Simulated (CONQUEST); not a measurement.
# SnPt: single-point calculation

System: SnPt (P6₃/mmc, 8 atoms in the cell).
Method: Kohn-Sham DFT of a periodic cell, PBEsol, PseudoDojo NC PBEsol, no spin polarisation (CONQUEST 1.3).

The structure derives from an entry of the Crystallography Open Database.

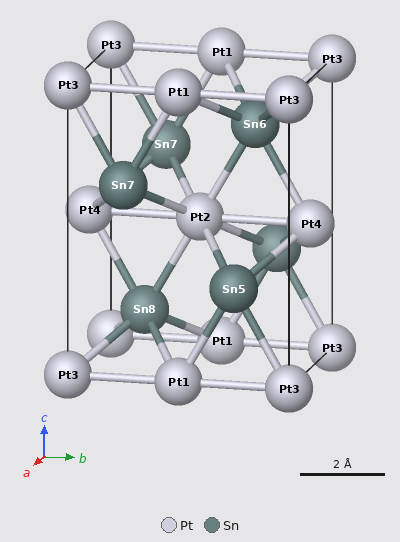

**Figure 1.** The input geometry (ball-and-stick view of the cell of the calculation, seen slightly off an axis; atoms are numbered from 1 in the order of the input). Near neighbours in the crystal (not all of them lie inside the picture): Pt has 2 Pt at 2.72 Å and 6 Sn at 2.73 Å; Sn has 6 Pt at 2.73 Å.

## Input
```
IO.Title SnPt
IO.Coordinates coords.dat
IO.FractionalAtomicCoords T
IO.Iprint 2
IO.Iprint_init 1
General.NumberOfSpecies 2
General.PseudopotentialType hamann
AtomMove.TypeOfRun static
AtomMove.FullStress T
Grid.GridCutoff 120
DM.SolutionMethod diagon
Diag.MPMesh T
Diag.GammaCentred T
Diag.MPMeshX 7
Diag.MPMeshY 5
Diag.MPMeshZ 4
Diag.kT 0.00183747
minE.SCTolerance 1e-6
SC.MaxIters 100
IO.AtomChargeOutput T
IO.DumpChargeDensity T
IO.DumpESPot T
%block ChemicalSpeciesLabel
1 195.080 Pt
2 118.710 Sn
%endblock
```

Command:
```bash
OMP_NUM_THREADS=1 Conquest
```

## Log
```
Simulation cell dimensions:     7.7505 a0 x    10.2811 a0 x    13.4243 a0

      Atomic coordinates (a0)
         Atom         X         Y         Z  Species
            1    0.0000    5.1405    0.0000        1
            2    3.8753    5.1405    6.7121        1
            3    0.0000    0.0000    0.0000        1
            4    3.8753    0.0000    6.7121        1
            5    0.0000    7.7108    4.4748        2
            6    3.8753    7.7108   11.1869        2
            7    0.0000    2.5703    8.9495        2
            8    3.8753    2.5703    2.2374        2

         Monkhorst-Pack mesh:   7 x   5 x   4 gamma-centred
        This calculation includes non-local pseudopotentials,
         with a maximum core radius of      7.49378415

    Job title: SnPt
    Job to be run: static calculation

    Ground state search:
      Support functions represented with PAO basis
      1:1 PAO to SF mapping
      Non-spin-polarised electrons
      Solving for the K matrix using diagonalisation
      Using Fermi-Dirac smearing

    Integration grid size:     40 x   60 x   72

    Integration grid spacing:  0.194 a0 x 0.171 a0 x 0.186 a0

    Number of species:  2
    --------------------------------------------------------
    |   #  mass (au)  Charge (e)  SF Rad (a0)  NSF  Label  |
    --------------------------------------------------------
    |   1    195.080      18.000        7.557   19  Pt     |
    |   2    118.710      14.000        7.751   18  Sn     |
    --------------------------------------------------------
          SCF tolerance:                 0.00000100
          SCF iterations:               100

    LibXC version:  6. 2. 2
    Using the GGA functional Perdew, Burke & Ernzerhof SOL
    Using the GGA functional Perdew, Burke & Ernzerhof SOL

           radial cut-off to be used is taken to be max PAO cut-off radius for this species:    7.206328

           greatest ang. mom. for making density from PAOs:  2

           radial cut-off to be used is taken to be max PAO cut-off radius for this species:    7.493784

           greatest ang. mom. for making density from PAOs:  2
    Minimum blocs/proc is     2700. Maximum blocs/proc is     2700
    set_atom_dens: In set_atomic_density, electrons :     128.000000000000
 matrix_size & matrix_size_padH =          148         148

    Screened ion int: energy:    -640.056559754994 Ha

    new_SC_potl: Starting.  Tolerance:  0.10000E-05

    PulayMixSC: Starting Pulay mixing, A_up =  0.500 A_dn =  0.500
    PulayMixSC: Spin non-polarised calculation.
          Harris-Foulkes Energy            :      -836.878387220848140 Ha
          GroundState Energy (E-(1/2)TS)   :      -836.878788469043911 Ha
          Free Energy (E-TS)               :      -836.879189717239683 Ha
          DFT Total Energy                 :      -836.728709545568790 Ha
          Total number of electrons        :       127.999999999996604
    PulayMixSC: Pulay iteration     1 residual:              0.16459E-02
          Harris-Foulkes Energy            :      -836.833820185870991 Ha
          GroundState Energy (E-(1/2)TS)   :      -836.834291975692281 Ha
          Free Energy (E-TS)               :      -836.834763765513685 Ha
          DFT Total Energy                 :      -836.766654184727031 Ha
          Total number of electrons        :       128.000077674515296
    PulayMixSC: Pulay iteration     2 residual:              0.67698E-03
          Harris-Foulkes Energy            :      -836.817598373580040 Ha
          GroundState Energy (E-(1/2)TS)   :      -836.818019920380834 Ha
          Free Energy (E-TS)               :      -836.818441467181515 Ha
          DFT Total Energy                 :      -836.802638430386878 Ha
          Total number of electrons        :       128.000107512774264
    PulayMixSC: Pulay iteration     3 residual:              0.47253E-03
          Harris-Foulkes Energy            :      -836.813083165668445 Ha
          GroundState Energy (E-(1/2)TS)   :      -836.813530426930470 Ha
          Free Energy (E-TS)               :      -836.813977688192608 Ha
          DFT Total Energy                 :      -836.813019919567182 Ha
          Total number of electrons        :       128.000138884759991
    PulayMixSC: Pulay iteration     4 residual:              0.64499E-04
          Harris-Foulkes Energy            :      -836.813043345645838 Ha
          GroundState Energy (E-(1/2)TS)   :      -836.813488891579027 Ha
          Free Energy (E-TS)               :      -836.813934437512216 Ha
          DFT Total Energy                 :      -836.813042761994097 Ha
          Total number of electrons        :       128.000150364187760
    PulayMixSC: Pulay iteration     5 residual:              0.41592E-05
          Harris-Foulkes Energy            :      -836.813042718003658 Ha
          GroundState Energy (E-(1/2)TS)   :      -836.813488441524783 Ha
          Free Energy (E-TS)               :      -836.813934165046021 Ha
          DFT Total Energy                 :      -836.813042255994333 Ha
          Total number of electrons        :       128.000148362645774
    PulayMixSC: Pulay iteration     6 residual:              0.18024E-05
          Harris-Foulkes Energy            :      -836.813043258573884 Ha
          GroundState Energy (E-(1/2)TS)   :      -836.813488850492831 Ha
          Free Energy (E-TS)               :      -836.813934442411664 Ha
          DFT Total Energy                 :      -836.813043258345488 Ha
          Total number of electrons        :       128.000148070231631
    PulayMixSC: Pulay iteration     7 residual:              0.10465E-06
    PulayMixSC: Reached SCF tolerance of  0.10465E-06 after      7 iterations
      | Number of electrons      =       128.000148
      |* band energy as 2Tr[K.H] =      -138.026910484871649 Ha
      |  screened ion-ion energy =      -640.056559754994055 Ha
      |  Ha correction           =         4.703089922300383 Ha
      |  XC correction           =       -63.432666564482709 Ha
      | GS Energy as E-(1/2)TS   =      -836.813488850492831 Ha
      | Free Energy as E-TS      =      -836.813934442411664 Ha
      |* Harris-Foulkes energy   =      -836.813043258573884 Ha
      |* DFT total energy        =      -836.813043258345488 Ha
      |  estimated accuracy      =        -0.000000000228397 Ha

    force: Forces on atoms (Ha/a0)
    force:  Atom   X              Y              Z
    force:     1   0.0000000000   0.0000000000  -0.0000000000
    force:     2  -0.0000000000   0.0000000000   0.0000000000
    force:     3   0.0000000000  -0.0000000000  -0.0000000000
    force:     4   0.0000000000  -0.0000000000  -0.0000000000
    force:     5   0.0000000000  -0.0000000000  -0.0010392868
    force:     6  -0.0000000000  -0.0000000000  -0.0010392868
    force:     7   0.0000000000   0.0000000000   0.0010392868
    force:     8  -0.0000000000   0.0000000000   0.0010392868

    force: Maximum force :        0.00103929(Ha/a0) on atom         5 in z direction
    force: Force Residual:        0.00073489 Ha/a0
    force: Total stress:         -3.97070579     0.00000000     0.00000000 GPa
                             0.00000000    -4.26754221     0.00000000
                             0.00000000     0.00000000    -4.17320495
    force: Average pressure:      4.13715098 GPa

    force: Finished force
    get_E_and_F: Change in energy during last step of electronic optimisation: -0.54057E-06

    BIBLIOGRAPHY: Please consider citing the following references in the conquest.bib file

    CONQUEST:         Bowler2002pt, Miyazaki2004, Nakata2020
    Basis:            Bowler2019
    DM:               Bowler:2006xr
    Pseudopotentials: Hamann2013, Bowler2019
    XC references from LibXC:
```

## File coords.dat
```
    7.7505227275     0.0000000000     0.0000000000
    0.0000000000    10.2810549810     0.0000000000
    0.0000000000     0.0000000000    13.4242991490
8
  0.0000000000   0.5000000000   0.0000000000 1 T T T
  0.5000000000   0.5000000000   0.5000000000 1 T T T
  0.0000000000   0.0000000000   0.0000000000 1 T T T
  0.5000000000   0.0000000000   0.5000000000 1 T T T
  0.0000000000   0.7500000000   0.3333333330 2 T T T
  0.5000000000   0.7500000000   0.8333333330 2 T T T
  0.0000000000   0.2500000000   0.6666666670 2 T T T
  0.5000000000   0.2500000000   0.1666666670 2 T T T
```

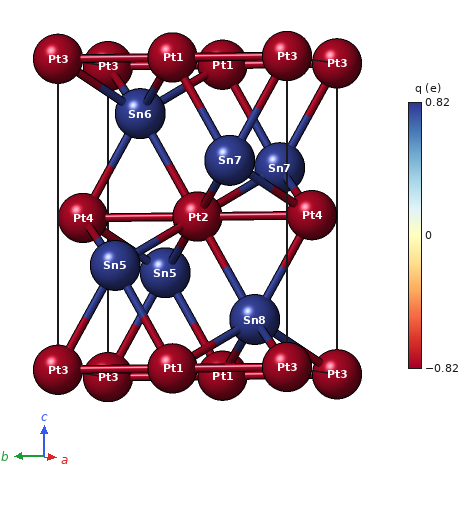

**Figure 2.** Mulliken charges, as the colour of each atom (ball-and-stick view of the cell of the calculation, seen at an oblique angle; atoms are numbered from 1 in the order of the input). By element: Pt −0.79 and Sn +0.79 e.

## Summary

- outcome: converged
- space group (tolerance 0.01 Å): P6₃/mmc (194)
- electrons treated: 128
- free energy: −22770.8672 eV
- Fermi energy: −4.561 eV
- gap on the k-point mesh: none (metallic)
- pressure: 4.14 GPa
- largest force (length of the vector): 0.053 eV/Å
- hardware: 1 thread of Intel Xeon (Granite Rapids), 32 GiB of memory available, shared host
- wall time: 1.9 min
- peak memory: 1.7 GiB

## Notes

Spin–orbit coupling is left out, which matters for Pt.
